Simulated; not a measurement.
# Formation energy of V_N(1) in AlGaN₂

An N vacancy (V_N(1)) in AlGaN₂ (P3m1), in a supercell of 72 atoms. The energies are PBEsol results of an electronic-structure code. The number in brackets tells inequivalent sites apart, in the order of the run's input. Formation energies are given with chemical potentials of the pure elements. For N this is the N-rich limit, where the defect costs the most; other conditions shift all charge states alike. The solid line is the lowest formation energy, dotted lines continue each charge state, and the slope is the charge.

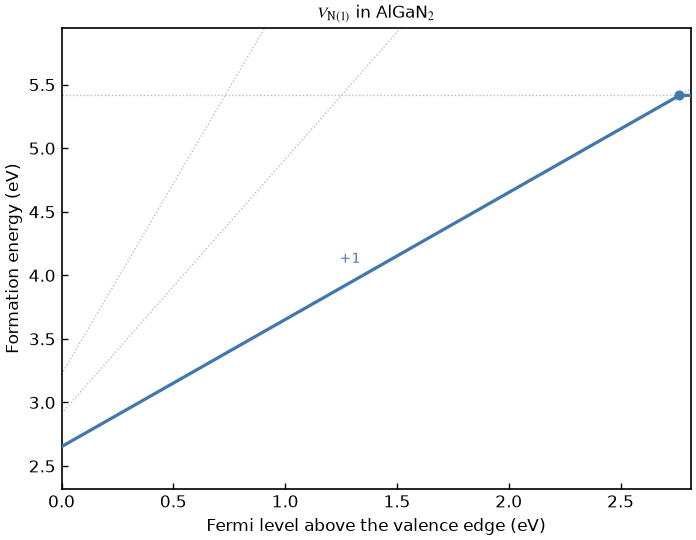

From the valence edge to the conduction edge the lowest charge state goes +1 → 0. The transition level is ε(+1/0) = 2.76 eV above the valence edge. ε(+1/0) lies so close to a band edge that a cell of 72 atoms can't tell it from a shallow level.

| charge state | formation energy at the valence edge (eV) | at the conduction edge (eV) |
| --- | --- | --- |
| +3 | 3.22 | 11.67 |
| +2 | 2.91 | 8.54 |
| +1 | 2.65 | 5.47 |
| 0 | 5.42 | 5.42 |

Charge states from +3 to 0 were run. Charged states carry corrections for the periodic images and the potential's zero, of up to 1.51 eV. PBEsol gives a gap of 2.82 eV, probably less than the measured one, and it can misplace deep levels by several tenths of an eV. The host's structure is taken as given; whether AlGaN₂ has it at room conditions isn't tested.

Unless a measurement is named, the values are calculated.

Measured cost of this study's runs, whether or not they are used above, all on 4 threads of Arm Neoverse V2, shared host:

| run | level | formula | atoms | charge | k-mesh | cutoff | runs | wall time |
| --- | --- | --- | --- | --- | --- | --- | --- | --- |
| relaxation of atoms | PBEsol, spin-polarised | Al18Ga18N35 | 71 | 0 | 1×1×1 | 420 eV | 1 | 3 min |
| relaxation of atoms | PBEsol | Al18Ga18N35 | 71 | +1 | 1×1×1 | 420 eV | 1 | 73 s |
| relaxation of atoms | PBEsol, spin-polarised | Al18Ga18N35 | 71 | +2 | 1×1×1 | 420 eV | 1 | 3.4 min |
| relaxation of atoms | PBEsol | Al18Ga18N35 | 71 | +3 | 1×1×1 | 420 eV | 1 | 1.7 min |
| relaxation of atoms | PBEsol | AlGaN2 | 36 | 0 | 1×1×2 | 420 eV | 1 | 14 s |
| SCF and bands | PBEsol | AlGaN2 | 4 | 0 | 10×10×6 | 420 eV | 2 | 9.3 to 10 s each |
| SCF and fields at the nuclei, from a saved state | PBEsol, spin-polarised | Al18Ga18N35 | 71 | 0 | 2×2×2 | 420 eV | 1 | 3 min |
| SCF, from a saved state | PBEsol | Al18Ga18N35 | 71 | +1 | 2×2×2 | 420 eV | 1 | 79 s |
| SCF, from a saved state | PBEsol, spin-polarised | Al18Ga18N35 | 71 | 0 | 2×2×2 | 420 eV | 3 | 2.9 to 3.2 min each |
| SCF and fields at the nuclei, from a saved state | PBEsol, spin-polarised | Al18Ga18N35 | 71 | +2 | 2×2×2 | 420 eV | 1 | 2.8 min |
| SCF, from a saved state | PBEsol | Al18Ga18N35 | 71 | +3 | 2×2×2 | 420 eV | 1 | 81 s |
| SCF | PBEsol | AlGaN2 | 36 | 0 | 2×2×4 | 420 eV | 1 | 26 s |
| place-levels (post-processing) | PBEsol | Al18Ga18N35 | 71 | 0 | – | – | 1 | 0.46 s |

Each time is that of one step. Some steps read the files of earlier runs, which need not all be listed here.
